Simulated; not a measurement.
# NaGe+ (triplet): one geometry, many settings at distance Ge1–Na2 = 7.110 Å

Aim: run NaGe+ (triplet) at one geometry under a spread of methods and options, and see what each costs and gives.

Computed with an electronic-structure code, Gaussian basis. Level: the settings change from run to run.

53 further runs of the same task are left out: 29 for a known fault of the program, 18 that didn't finish, 6 set aside as unsound or not needed.

### 1 The system

The geometry derives from a PBE0/def2-TZVP stationary point (not a proven minimum). One bond is set to the value named and the two fragments are kept rigid. No spin-orbit coupling is included. The filled d shell of Ge may be among the frozen orbitals whatever the setting's name suggests; the logs give the count.

2 atoms, charge 1, spin multiplicity 3.

Atoms are counted from 1 here; the program's logs count them from 0.

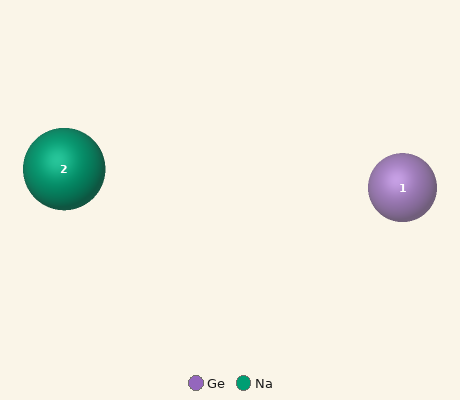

The structure; germanium purple, sodium teal; atoms are numbered from 1 in the order of the file.

As a file:

```xyz
2
GeNa
Ge    0.0000    0.0000    0.0000
Na    0.0000    0.0000    7.1100
```

### 2 BCCD(T) on UHF/STO-3G

Input file in.yaml:

```yaml
crystal:
  periodic: [false, false, false]
  atoms:
    - {symbol: Ge, position_ang: [0.000000, 0.000000, 0.000000]}
    - {symbol: Na, position_ang: [0.000000, 0.000000, 7.110000]}
basis:
  gaussian: {orbitals: STO-3G}
total_charge: 1
magnetization: {spin_polarized: true, initial_magnetization: 2}
correlation: {method: bccd_t, electrons: all, diis_vectors: 12}
```

Run with:

```
$ dft run in.yaml --threads 1 --pin off --events-out ev --progress --plain --max-ram 2393MiB
```

The log of the run:

```text
Functional definition: HF
  name "HF"
  cite "Fock, Z. Phys. 61, 126 (1930) doi:10.1007/BF01340294"
  parent pbe
  exchange = exact_x
  correlation = 0
249 factors; integrals over basis functions are off by at most 4.7e-5 eV
mean field evaluation 1: about -60175.7185 eV, gradient 6.0e0 eV
mean field evaluation 2: about -60175.7186 eV, gradient 6.0e0 eV
mean field evaluation 4: about -60175.8447 eV, gradient 1.3e-1 eV
mean field evaluation 8: about -60175.8454 eV, gradient 5.7e-5 eV
mean field evaluation 16: about -60175.8454 eV, gradient 8.5e-3 eV
mean field evaluation 32: about -60175.8078 eV, gradient 9.5e-4 eV
mean field evaluation 64: about -60175.8454 eV, gradient 1.2e-6 eV
mean field evaluation 96: about -60175.8454 eV, gradient 3.3e-3 eV
mean field -60175.84536235 eV, -2211.4215284133 hartree, gradient 1.2e-6 eV, S^2 2.000002; 9 other end points of the search recorded, 0 dependent functions left out
determinant -60175.84536235 eV, -2211.4215284133 hartree, with singles and doubles -60177.28278355 eV, -2211.4743526683 hartree
determinant -60175.80776848 eV, -2211.4201468643 hartree, with singles and doubles -60177.24599009 eV, -2211.4730005334 hartree
determinant -60175.84536235 eV, -2211.4215284133 hartree, with singles and doubles -60177.28282645 eV, -2211.4743542447 hartree
determinant -60175.80776848 eV, -2211.4201468643 hartree, with singles and doubles -60177.24610883 eV, -2211.4730048972 hartree
reference -60175.84536235 eV, -2211.4215284133 hartree; 22, 20 occupied and 5, 7 virtual orbitals, 249 factors
second order -1.24967638 eV of doubles, -0.00000000 eV of singles
cycle   1  -1.43209278 eV  change    5.4e-3 eV  update   2.9e-3
cycle   2  -1.42928509 eV  change    2.8e-3 eV  update   2.4e-4
cycle   3  -1.42937150 eV  change   -8.6e-5 eV  update   7.0e-5
cycle   4  -1.42936369 eV  change    7.8e-6 eV  update   3.7e-6
perturbative correction -0.05375320 eV, -0.0019753937 hartree
Total energy: -60177.32847924 eV, -2211.4760319538 hartree
```

Wall time 3.2 s (1 thread of Arm Neoverse V1, shared host).

From the report: ⟨S²⟩ of the determinant 2.000 (pure triplet: 2.00); correlation -1.4831 eV; largest double amplitude 0.14.

### 3 BCCD on ROHF/6-31G

Input file in.yaml:

```yaml
crystal:
  periodic: [false, false, false]
  atoms:
    - {symbol: Ge, position_ang: [0.000000, 0.000000, 0.000000]}
    - {symbol: Na, position_ang: [0.000000, 0.000000, 7.110000]}
basis:
  gaussian: {orbitals: 6-31G, point_charges: [{charge: -0.50, position_ang: [4.190, -0.938, -0.119]}]}
total_charge: 1
magnetization: {spin_polarized: false, initial_magnetization: 2}
correlation: {method: bccd, electrons: valence}
scf: {omitted_lower_state_checks: [cluster_reference]}
```

Launched as before.

The log of the run:

```text
Functional definition: HF
  name "HF"
  cite "Fock, Z. Phys. 61, 126 (1930) doi:10.1007/BF01340294"
  parent pbe
  exchange = exact_x
  correlation = 0
these checks for a lower state are left out or cut short: cluster_reference
382 factors; integrals over basis functions are off by at most 5.9e-4 eV
mean field evaluation 1: about -60863.1481 eV, gradient 8.9e0 eV
mean field evaluation 2: about -60863.1496 eV, gradient 8.9e0 eV
mean field evaluation 4: about -60863.2232 eV, gradient 3.3e0 eV
mean field evaluation 8: about -60861.4199 eV, gradient 5.3e0 eV
mean field evaluation 16: about -60863.3038 eV, gradient 2.8e-6 eV
mean field evaluation 32: about -60863.2998 eV, gradient 3.9e-1 eV
mean field -60863.30376923 eV, -2236.6851588903 hartree, gradient 2.8e-6 eV, S^2 2.000000; 9 other end points of the search recorded, 0 dependent functions left out
10 core orbitals not correlated: weight in the atoms' cores, before any rotation towards them, 1.000 or more for the frozen orbitals, at most 0.000 for the correlated occupied ones
reference -60863.30376923 eV, -2236.6851588903 hartree; 12, 10 occupied and 20, 22 virtual orbitals, 382 factors
second order -4.72882264 eV of doubles, -0.00861727 eV of singles
cycle   1  -4.44429824 eV  change    2.9e-1 eV  update   4.3e-2
cycle   2  -4.59693882 eV  change   -1.5e-1 eV  update   1.7e-2
cycle   3  -4.59825479 eV  change   -1.3e-3 eV  update   6.6e-3
cycle   4  -4.59368283 eV  change    4.6e-3 eV  update   2.0e-3
cycle   5  -4.59503977 eV  change   -1.4e-3 eV  update   1.1e-3
cycle   6  -4.59475187 eV  change    2.9e-4 eV  update   4.8e-4
cycle   7  -4.59475681 eV  change   -4.9e-6 eV  update   1.8e-4
cycle   8  -4.59478601 eV  change   -2.9e-5 eV  update   1.4e-4
cycle   9  -4.59478965 eV  change   -3.6e-6 eV  update   1.1e-4
cycle  10  -4.59477095 eV  change    1.9e-5 eV  update   1.1e-4
cycle  11  -4.59481952 eV  change   -4.9e-5 eV  update   9.8e-5
cycle  12  -4.59476840 eV  change    5.1e-5 eV  update   8.1e-5
cycle  13  -4.59479484 eV  change   -2.6e-5 eV  update   4.3e-5
cycle  14  -4.59479299 eV  change    1.9e-6 eV  update   2.9e-5
cycle  15  -4.59479065 eV  change    2.3e-6 eV  update   1.7e-5
Total energy: -60867.89855988 eV, -2236.8540143323 hartree
Checks for a lower state left out: cluster_reference
```

Run time: 2.3 s. Hardware: 1 thread of Arm Neoverse V1, shared host.

From the report: correlation -4.5948 eV; largest double amplitude 0.09.

### 4 HF/def2-mTZVP

Input file in.yaml:

```yaml
crystal:
  periodic: [false, false, false]
  atoms:
    - {symbol: Ge, position_ang: [0.000000, 0.000000, 0.000000]}
    - {symbol: Na, position_ang: [0.000000, 0.000000, 7.110000]}
basis:
  gaussian: {orbitals: def2-mTZVP}
total_charge: 1
magnetization: {spin_polarized: true, initial_magnetization: 2}
hamiltonian: {xc: hf, pseudopotentials: {relativity: none}}
output: {orbitals: {seedname: orbitals}}
```

Launched as before.

The log of the run:

```text
Functional definition: HF
  name "HF"
  cite "Fock, Z. Phys. 61, 126 (1930) doi:10.1007/BF01340294"
  parent pbe
  exchange = exact_x
  correlation = 0
498 factors; integrals over basis functions are off by at most 1.0e-4 eV
mean field evaluation 1: about -60871.2673 eV, gradient 8.9e0 eV
mean field evaluation 2: about -60871.2673 eV, gradient 8.9e0 eV
mean field evaluation 4: about -60871.6143 eV, gradient 7.4e-1 eV
mean field evaluation 8: about -60871.6213 eV, gradient 5.1e-4 eV
mean field evaluation 16: about -60871.4923 eV, gradient 3.2e0 eV
mean field evaluation 32: about -60871.4921 eV, gradient 3.2e0 eV
mean field evaluation 64: about -60871.5792 eV, gradient 3.5e-1 eV
mean field -60871.62125648 eV, -2236.9908209087 hartree, gradient 5.5e-6 eV, S^2 2.007594; 3 other end points of the search recorded, 0 dependent functions left out
reference -60871.62125648 eV, -2236.9908209087 hartree; 22, 20 occupied and 28, 30 virtual orbitals, 498 factors
Total energy: -60871.62125648 eV, -2236.9908209087 hartree
```

Wall time 1.2 s (1 thread of Arm Neoverse V1, shared host).

From the report: ⟨S²⟩ of the determinant 2.008 (pure triplet: 2.00).

### 5 BCCD(T) on ROHF/pcseg-2

Input file in.yaml:

```yaml
crystal:
  periodic: [false, false, false]
  atoms:
    - {symbol: Ge, position_ang: [0.000000, 0.000000, 0.000000]}
    - {symbol: Na, position_ang: [0.000000, 0.000000, 7.110000]}
basis:
  gaussian: {orbitals: pcseg-2}
total_charge: 1
magnetization: {spin_polarized: false, initial_magnetization: 2}
correlation: {method: bccd_t, electrons: outside_noble_gas}
scf: {omitted_lower_state_checks: [cluster_reference]}
output: {forces: true}
```

Launched as before.

The log of the run:

```text
Functional definition: HF
  name "HF"
  cite "Fock, Z. Phys. 61, 126 (1930) doi:10.1007/BF01340294"
  parent pbe
  exchange = exact_x
  correlation = 0
these checks for a lower state are left out or cut short: cluster_reference
462 factors; integrals over basis functions are off by at most 9.1e-4 eV
mean field evaluation 1: about -60871.5668 eV, gradient 9.7e0 eV
mean field evaluation 2: about -60871.5695 eV, gradient 9.7e0 eV
mean field evaluation 4: about -60871.6945 eV, gradient 3.7e0 eV
mean field evaluation 8: about -60871.7690 eV, gradient 3.7e-1 eV
mean field evaluation 16: about -60871.7735 eV, gradient 1.7e-6 eV
mean field evaluation 32: about -60871.7038 eV, gradient 8.8e-7 eV
mean field evaluation 64: about -60871.7735 eV, gradient 2.3e-2 eV
mean field evaluation 96: about -60871.7038 eV, gradient 9.6e-7 eV
mean field -60871.77349742 eV, -2236.9964156602 hartree, gradient 7.2e-6 eV, S^2 2.000000; 10 other end points of the search recorded, 0 dependent functions left out
19 core orbitals not correlated: weight in the atoms' cores, before any rotation towards them, 1.000 or more for the frozen orbitals, at most 0.000 for the correlated occupied ones
reference -60871.77349742 eV, -2236.9964156602 hartree; 3, 1 occupied and 40, 42 virtual orbitals, 462 factors
second order -1.39196228 eV of doubles, -0.05631086 eV of singles
cycle   1  -1.74059427 eV  change   -2.9e-1 eV  update   4.7e-2
cycle   2  -1.83949847 eV  change   -9.9e-2 eV  update   1.7e-2
cycle   3  -1.84691569 eV  change   -7.4e-3 eV  update   4.3e-3
cycle   4  -1.84752259 eV  change   -6.1e-4 eV  update   7.8e-4
cycle   5  -1.84730606 eV  change    2.2e-4 eV  update   1.4e-4
cycle   6  -1.84733540 eV  change   -2.9e-5 eV  update   6.1e-5
cycle   7  -1.84737524 eV  change   -4.0e-5 eV  update   2.5e-5
cycle   8  -1.84737085 eV  change    4.4e-6 eV  update   1.0e-5
cycle   9  -1.84736436 eV  change    6.5e-6 eV  update   5.5e-6
cycle  10  -1.84736622 eV  change   -1.9e-6 eV  update   2.2e-6
cycle  11  -1.84736614 eV  change    7.7e-8 eV  update   9.0e-7
cycle  12  -1.84736668 eV  change   -5.3e-7 eV  update   3.4e-7
cycle  13  -1.84736663 eV  change    4.9e-8 eV  update   9.7e-8
cycle  14  -1.84736656 eV  change    6.7e-8 eV  update   4.4e-8
cycle  15  -1.84736658 eV  change   -1.5e-8 eV  update   1.7e-8
perturbative correction -0.04953958 eV, -0.0018205459 hartree
the calculation of the forces begins
Total energy: -60873.67040357 eV, -2237.0661256756 hartree
Atom 0 at     0.000000     0.000000     0.000000 Å, force     0.000000    -0.000000     0.018609 eV/Å
Atom 1 at     0.000000     0.000000     7.110000 Å, force    -0.000000     0.000000    -0.018609 eV/Å
Dipole moment:    -0.000000    -0.000000     5.201862 e Å
Checks for a lower state left out: cluster_reference
```

Wall time 4.7 s (1 thread of Arm Neoverse V1, shared host).

From the report: correlation -1.8969 eV; largest double amplitude 0.08.

### 6 CCSD(T)/6-31G*

Input file in.yaml:

```yaml
crystal:
  periodic: [false, false, false]
  atoms:
    - {symbol: Ge, position_ang: [0.000000, 0.000000, 0.000000]}
    - {symbol: Na, position_ang: [0.000000, 0.000000, 7.110000]}
basis:
  gaussian: {orbitals: "6-31G*"}
total_charge: 1
magnetization: {spin_polarized: true, initial_magnetization: 2}
hamiltonian: {xc: {name: PBE}}
correlation: {method: ccsd_t, electrons: valence}
scf: {omitted_lower_state_checks: [cluster_reference]}
```

Same command.

The log of the run:

```text
Functional definition: PBE
  name "PBE"
  cite "Perdew, Burke & Ernzerhof, Phys. Rev. Lett. 77, 3865 (1996) doi:10.1103/PhysRevLett.77.3865"
  parent pbe
  parameter kappa = 0.804
  parameter beta = 0.06672455060314922
  exchange = pbe_x(kappa = kappa, mu = beta*pi^2/3)
  correlation = pbe_c(beta = beta)
these checks for a lower state are left out or cut short: cluster_reference
469 factors; integrals over basis functions are off by at most 5.1e-4 eV
mean field evaluation 1: about -60905.8029 eV, gradient 9.5e0 eV
mean field evaluation 2: about -60905.8021 eV, gradient 9.5e0 eV
mean field evaluation 4: about -60906.8032 eV, gradient 2.9e0 eV
mean field evaluation 8: about -60903.6747 eV, gradient 6.6e0 eV
mean field evaluation 16: about -60906.9361 eV, gradient 3.5e-4 eV
mean field evaluation 32: about -60906.9362 eV, gradient 4.6e-2 eV
mean field evaluation 64: about -60906.8690 eV, gradient 1.3e-1 eV
mean field evaluation 96: about -60906.9353 eV, gradient 3.6e-2 eV
mean field evaluation 128: about -60906.9359 eV, gradient 5.6e-3 eV
mean field evaluation 160: about -60902.1745 eV, gradient 3.5e0 eV
mean field -60906.93610620 eV, -2238.2886176987 hartree, gradient 2.6e-8 eV, S^2 2.001652; 12 other end points of the search recorded, 0 dependent functions left out
10 core orbitals not correlated: weight in the atoms' cores, before any rotation towards them, 1.000 or more for the frozen orbitals, at most 0.000 for the correlated occupied ones
reference -60862.72807863 eV, -2236.6640026510 hartree; 12, 10 occupied and 32, 34 virtual orbitals, 469 factors
second order -6.16458985 eV of doubles, -0.63221414 eV of singles
cycle   1  -6.24513532 eV  change    4.3e-1 eV  update   1.2e-1
cycle   2  -6.69318020 eV  change   -4.5e-1 eV  update   5.8e-2
cycle   3  -6.66852349 eV  change    2.5e-2 eV  update   2.4e-2
cycle   4  -6.65844050 eV  change    1.0e-2 eV  update   5.3e-3
cycle   5  -6.66565211 eV  change   -7.2e-3 eV  update   1.7e-3
cycle   6  -6.66286561 eV  change    2.8e-3 eV  update   6.2e-4
cycle   7  -6.66286017 eV  change    5.4e-6 eV  update   1.5e-4
cycle   8  -6.66290287 eV  change   -4.3e-5 eV  update   3.6e-5
cycle   9  -6.66290316 eV  change   -2.9e-7 eV  update   1.2e-5
perturbative correction -0.12574841 eV, -0.0046211689 hartree
WARN: these amplitudes may be one of several solutions (largest doubles amplitude 0.09, level shift 0.66 eV)
Total energy: -60869.51673020 eV, -2236.9134809946 hartree
Checks for a lower state left out: cluster_reference
```

Run time: 17 s. Hardware: 1 thread of Arm Neoverse V1, shared host.

From the report: ⟨S²⟩ of the determinant 2.002 (pure triplet: 2.00); correlation -6.7887 eV; T1 0.063; largest double amplitude 0.09. The orbitals are Kohn-Sham ones, so correlation energy and T1 don't compare with those on Hartree-Fock orbitals. The report flags that the cluster equations may have other roots.

### 7 HF/6-31G*

Input file in.yaml:

```yaml
crystal:
  periodic: [false, false, false]
  atoms:
    - {symbol: Ge, position_ang: [0.000000, 0.000000, 0.000000]}
    - {symbol: Na, position_ang: [0.000000, 0.000000, 7.110000]}
basis:
  gaussian: {orbitals: "6-31G*", fitting: {mean_field: def2-universal-jkfit}}
total_charge: 1
magnetization: {spin_polarized: false, initial_magnetization: 2}
hamiltonian: {xc: hf}
accuracy: high
output: {forces: true, orbitals: {seedname: orbitals}}
```

Same command.

The log of the run:

```text
Functional definition: HF
  name "HF"
  cite "Fock, Z. Phys. 61, 126 (1930) doi:10.1007/BF01340294"
  parent pbe
  exchange = exact_x
  correlation = 0
378 factors; integrals over basis functions are off by at most 2.7e-1 eV
mean field evaluation 1: about -60863.3724 eV, gradient 1.0e1 eV
mean field evaluation 2: about -60860.4958 eV, gradient 1.3e1 eV
mean field evaluation 4: about -60863.5300 eV, gradient 2.4e0 eV
mean field evaluation 8: about -60863.5656 eV, gradient 2.0e-1 eV
mean field evaluation 16: about -60862.4997 eV, gradient 4.1e0 eV
mean field evaluation 32: about -60863.5285 eV, gradient 2.8e0 eV
mean field evaluation 64: about -60862.4541 eV, gradient 4.2e0 eV
mean field -60863.56861558 eV, -2236.6948918142 hartree, gradient 1.1e-8 eV, S^2 2.000000; 4 other end points of the search recorded, 0 dependent functions left out
the calculation of the forces begins
reference -60863.56861558 eV, -2236.6948918142 hartree; 22, 20 occupied and 32, 34 virtual orbitals, 378 factors
Total energy: -60863.56861558 eV, -2236.6948918142 hartree
Atom 0 at     0.000000     0.000000     0.000000 Å, force     0.000000    -0.000000     0.019134 eV/Å
Atom 1 at     0.000000     0.000000     7.110000 Å, force    -0.000000     0.000000    -0.019134 eV/Å
Dipole moment:     0.000000    -0.000000     5.200320 e Å
```

Run time: 1.2 s. Hardware: 1 thread of Arm Neoverse V1, shared host.

### 8 BCCD on UHF/def2-SVP

Input file in.yaml:

```yaml
crystal:
  periodic: [false, false, false]
  atoms:
    - {symbol: Ge, position_ang: [0.000000, 0.000000, 0.000000]}
    - {symbol: Na, position_ang: [0.000000, 0.000000, 7.110000]}
basis:
  gaussian: {orbitals: def2-SVP, fitting: {mean_field: def2-universal-jkfit}}
total_charge: 1
magnetization: {spin_polarized: true, initial_magnetization: 2}
correlation: {method: bccd, electrons: valence}
output: {forces: true}
```

Launched as before.

The log of the run:

```text
Functional definition: HF
  name "HF"
  cite "Fock, Z. Phys. 61, 126 (1930) doi:10.1007/BF01340294"
  parent pbe
  exchange = exact_x
  correlation = 0
378 factors; integrals over basis functions are off by at most 2.4e-1 eV
mean field evaluation 1: about -60862.6209 eV, gradient 8.1e0 eV
mean field evaluation 2: about -60862.9113 eV, gradient 5.1e0 eV
mean field evaluation 4: about -60862.9647 eV, gradient 1.6e-1 eV
mean field evaluation 8: about -60862.9112 eV, gradient 5.1e0 eV
mean field evaluation 16: about -60862.8971 eV, gradient 2.2e-1 eV
mean field evaluation 32: about -60862.9645 eV, gradient 2.2e-1 eV
mean field evaluation 64: about -60860.4271 eV, gradient 1.3e-2 eV
mean field evaluation 96: about -60862.9583 eV, gradient 6.9e-1 eV
mean field evaluation 128: about -60860.4196 eV, gradient 6.9e-1 eV
mean field evaluation 160: about -60860.4208 eV, gradient 3.2e-2 eV
mean field -60862.96515057 eV, -2236.6727148839 hartree, gradient 2.0e-6 eV, S^2 2.008992; 10 other end points of the search recorded, 0 dependent functions left out
determinant -60862.96515057 eV, -2236.6727148839 hartree, with singles and doubles -60867.77649318 eV, -2236.8495284638 hartree
determinant -60862.89775130 eV, -2236.6702380064 hartree, with singles and doubles -60867.71313238 eV, -2236.8471999971 hartree
determinant -60860.42712325 eV, -2236.5794441001 hartree, with singles and doubles -60864.96448751 eV, -2236.7461891613 hartree
determinant -60860.42067753 eV, -2236.5792072245 hartree, with singles and doubles -60864.95731808 eV, -2236.7459256895 hartree
determinant -60862.96515057 eV, -2236.6727148839 hartree, with singles and doubles -60867.78092934 eV, -2236.8496914893 hartree
determinant -60862.89775130 eV, -2236.6702380064 hartree, with singles and doubles -60867.71752555 eV, -2236.8473614431 hartree
determinant -60860.42712325 eV, -2236.5794441001 hartree, with singles and doubles -60864.96021247 eV, -2236.7460320566 hartree
determinant -60860.42067753 eV, -2236.5792072245 hartree, with singles and doubles -60864.95323987 eV, -2236.7457758181 hartree
determinant -60862.96515057 eV, -2236.6727148839 hartree, with singles and doubles -60867.78077121 eV, -2236.8496856784 hartree
determinant -60862.89775130 eV, -2236.6702380064 hartree, with singles and doubles -60867.71735830 eV, -2236.8473552970 hartree
10 core orbitals not correlated: weight in the atoms' cores, before any rotation towards them, 1.000 or more for the frozen orbitals, at most 0.000 for the correlated occupied ones
reference -60862.96515057 eV, -2236.6727148839 hartree; 12, 10 occupied and 25, 27 virtual orbitals, 378 factors
second order -4.67736755 eV of doubles, -0.00000000 eV of singles
cycle   1  -4.80119961 eV  change    1.4e-2 eV  update   4.0e-3
cycle   2  -4.79642380 eV  change    4.8e-3 eV  update   1.0e-3
cycle   3  -4.79699479 eV  change   -5.7e-4 eV  update   1.4e-4
cycle   4  -4.79672786 eV  change    2.7e-4 eV  update   4.4e-5
cycle   5  -4.79672178 eV  change    6.1e-6 eV  update   1.6e-5
cycle   6  -4.79673444 eV  change   -1.3e-5 eV  update   5.9e-6
cycle   7  -4.79672940 eV  change    5.0e-6 eV  update   1.8e-6
cycle   8  -4.79673000 eV  change   -6.0e-7 eV  update   6.7e-7
cycle   9  -4.79673031 eV  change   -3.1e-7 eV  update   3.3e-7
cycle  10  -4.79673032 eV  change   -1.1e-8 eV  update   1.1e-7
cycle  11  -4.79673037 eV  change   -4.9e-8 eV  update   4.2e-8
cycle  12  -4.79673034 eV  change    2.5e-8 eV  update   2.2e-8
the calculation of the forces begins
Total energy: -60867.76188091 eV, -2236.8489914727 hartree
Atom 0 at     0.000000     0.000000     0.000000 Å, force    -0.000000    -0.000000     0.019735 eV/Å
Atom 1 at     0.000000     0.000000     7.110000 Å, force     0.000000     0.000000    -0.019735 eV/Å
Dipole moment:     0.000000    -0.000000     5.213815 e Å
```

It took 14 s on 1 thread of Arm Neoverse V1, shared host.

From the report: ⟨S²⟩ of the determinant 2.009 (pure triplet: 2.00); correlation -4.7967 eV; largest double amplitude 0.10.

[end of part 1 of 2]
